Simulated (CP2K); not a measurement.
# TlI: 6 runs along one coordinate

System: TlI (Pm-3m, 2 atoms in the cell).
Method: Kohn-Sham DFT of a periodic cell, PBEsol, GTH-PBE with UZH-TZVP basis, no spin polarisation (CP2K 2026.2).

The 6 runs differ only in the geometry, by an even scaling of the cell at fixed fractional positions. The structure derives from an entry of the Crystallography Open Database.

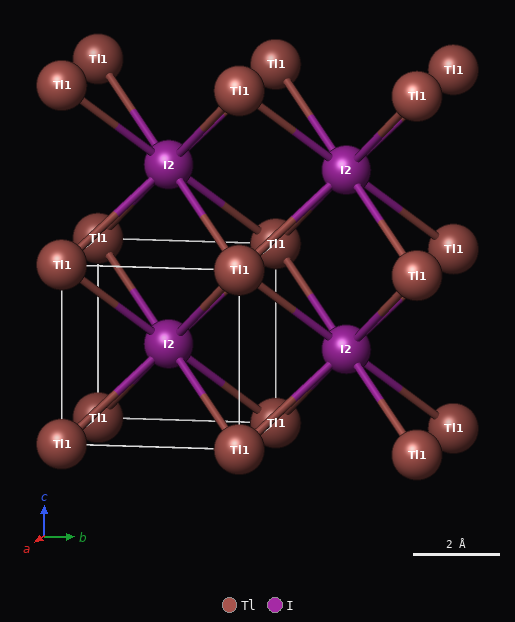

Figure 1. The structure of run 4 (ball-and-stick view of the cell of the calculation, repeated 1 × 2 × 2, seen slightly off an axis; atoms are numbered from 1 in the order of the input).

### Input of run 4
```
&GLOBAL
  PROJECT tli_eos
  RUN_TYPE ENERGY_FORCE
  PRINT_LEVEL LOW
&END GLOBAL
&FORCE_EVAL
  METHOD QS
  STRESS_TENSOR ANALYTICAL
  &DFT
    BASIS_SET_FILE_NAME BASIS_MOLOPT_UZH
    POTENTIAL_FILE_NAME POTENTIAL_UZH
    WFN_RESTART_FILE_NAME previous-RESTART.kp
    &MGRID
      CUTOFF 450
      REL_CUTOFF 60
      NGRIDS 5
    &END MGRID
    &QS
      METHOD GPW
      EPS_DEFAULT 1.0E-10
    &END QS
    &KPOINTS
      SCHEME MONKHORST-PACK 6 6 6
      GAMMA_CENTERED T
      SYMMETRY T
      SYMMETRY_BACKEND SPGLIB
    &END KPOINTS
    &SCF
      SCF_GUESS RESTART
      EPS_SCF 1.0E-6
      MAX_SCF 100
      ADDED_MOS 10
      CHOLESKY OFF
      EPS_EIGVAL 1.0E-7
      &DIAGONALIZATION ON
        ALGORITHM STANDARD
      &END DIAGONALIZATION
      &MIXING ON
        METHOD BROYDEN_MIXING
        ALPHA 0.4
        BETA 1.5
        NBUFFER 8
      &END MIXING
      &SMEAR ON
        METHOD FERMI_DIRAC
        ELECTRONIC_TEMPERATURE [K] 580.226
      &END SMEAR
    &END SCF
    &XC
      &XC_FUNCTIONAL
        &GGA_X_PBE_SOL
        &END GGA_X_PBE_SOL
        &GGA_C_PBE_SOL
        &END GGA_C_PBE_SOL
      &END XC_FUNCTIONAL
    &END XC
    &PRINT
      &KPOINTS ON
      &END KPOINTS
      &MULLIKEN ON
      &END MULLIKEN
      &MO ON
        ENERGIES T
        OCCUPATION_NUMBERS T
        &EACH
          QS_SCF 0
        &END EACH
        ADD_LAST NUMERIC
      &END MO
    &END PRINT
  &END DFT
  &SUBSYS
    &CELL
      ABC 4.2258021347 4.2258021347 4.2258021347
      ALPHA_BETA_GAMMA 90.0000000000 90.0000000000 90.0000000000
      PERIODIC XYZ
    &END CELL
    &COORD
      Tl  0.0000000000 0.0000000000 0.0000000000
      I   2.1129010674 2.1129010674 2.1129010674
    &END COORD
    &KIND Tl
      BASIS_SET TZVP-MOLOPT-PBE-GTH-q13
      POTENTIAL GTH-PBE-q13
    &END KIND
    &KIND I
      BASIS_SET TZVP-MOLOPT-PBE-GTH-q7
      POTENTIAL GTH-PBE-q7
    &END KIND
    &PRINT
      &ATOMIC_COORDINATES ON
      &END ATOMIC_COORDINATES
      &CELL ON
      &END CELL
    &END PRINT
  &END SUBSYS
  &PRINT
    &FORCES ON
    &END FORCES
    &STRESS_TENSOR ON
    &END STRESS_TENSOR
  &END PRINT
&END FORCE_EVAL
```

Command:
```bash
OMP_NUM_THREADS=1 cp2k.psmp -i tli_eos.inp -o tli_eos.out
```

Lattice vectors (Å) and fractional positions of run 4:
```
   4.225802    0.000000    0.000000
   0.000000    4.225802    0.000000
   0.000000    0.000000    4.225802
Tl  0.000000  0.000000  0.000000
I   0.500000  0.500000  0.500000
```

Run 3 differs from it as follows:
```diff
-      ABC 4.2258021347 4.2258021347 4.2258021347
+      ABC 4.1698246544 4.1698246544 4.1698246544
-      I   2.1129010674 2.1129010674 2.1129010674
+      I   2.0849123272 2.0849123272 2.0849123272
```

### Results, with one run withheld

```tsv
run	volume per atom (Å³)	free energy per atom, from the lowest run given (meV)	pressure (GPa)	gap on the mesh (eV)
1	34.772	2.62	0.84	1.18
2	35.511	0.00	0.30	1.27
3	36.251	?	?	?
4	37.731	5.11	−0.96	1.50
5	38.471	10.28	−1.28	1.56
6	39.211	16.86	−1.56	1.63
```

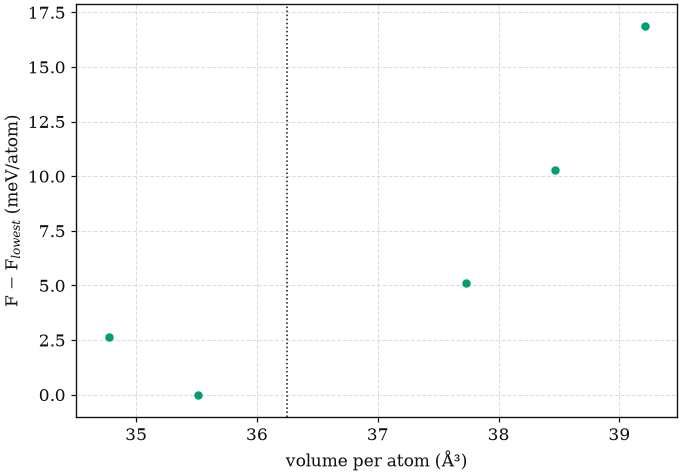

Figure 2. Free energy per atom of the runs given; the dotted line marks run 3.

Fit the runs given and predict run 3.

A cubic polynomial in V^(−2/3) (the Birch–Murnaghan form), fitted to the 5 runs given, misses them by at most 0.01 meV per atom. With x = V^(−2/3) − 0.08994 Å⁻², it reads F = 1.8288 − 2448.5 x + 6.5546e+05 x² + 4.9072e+06 x³ (meV per atom). At run 3 it gives −0.27 meV per atom, and the run itself gives −0.27. The slope of the fit gives a pressure −dF/dV of −0.17 GPa there, and the run prints −0.17 GPa. The fit has its minimum at 35.971 Å³ per atom, where V d²F/dV² gives 22.8 GPa: the bulk modulus at this level, since symmetry fixes the shape and the positions. The gap on the mesh goes, without turning, from 1.18 eV in run 1 to 1.63 eV in run 6; run 3 has 1.35 eV. These are gaps of this functional on this mesh, which can miss the band edges; they aren't the measured gap.

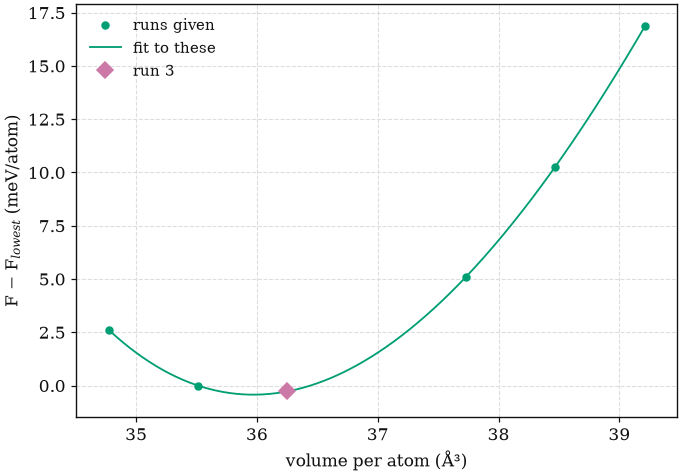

Figure 3. The fit and the withheld run.

### Some lines of the output (run 3)
```
[...]
 CELL| Volume [angstrom^3]:                                            72.502566
 CELL_REF| Volume [angstrom^3]:                                        72.502566
                        Smear method:                                FERMI_DIRAC
  Step     Update method      Time    Convergence         Total energy    Change
  Fermi energy:                                                 0.15054372642518
  Total energy:                                               -61.31423323278209
  Total energy (extrapolated to T->0):                        -61.31423323101661
 MO| E(Fermi):            0.150544 a.u.          4.096503 eV
 MO| Band gap:            0.151395 a.u.          4.119672 eV
 MO| Band gap:            0.129429 a.u.          3.521942 eV
 MO| Band gap:            0.135486 a.u.          3.686757 eV
```

Notes: Spin–orbit coupling is left out, which matters for Tl.

Time and hardware: 6 timed runs behind this (PBEsol single point; inputs of 2 atoms) needed 21 to 35 s of wall time each (median 33 s), on one thread of Arm Neoverse V1. The hosts were shared, so the times are rough.
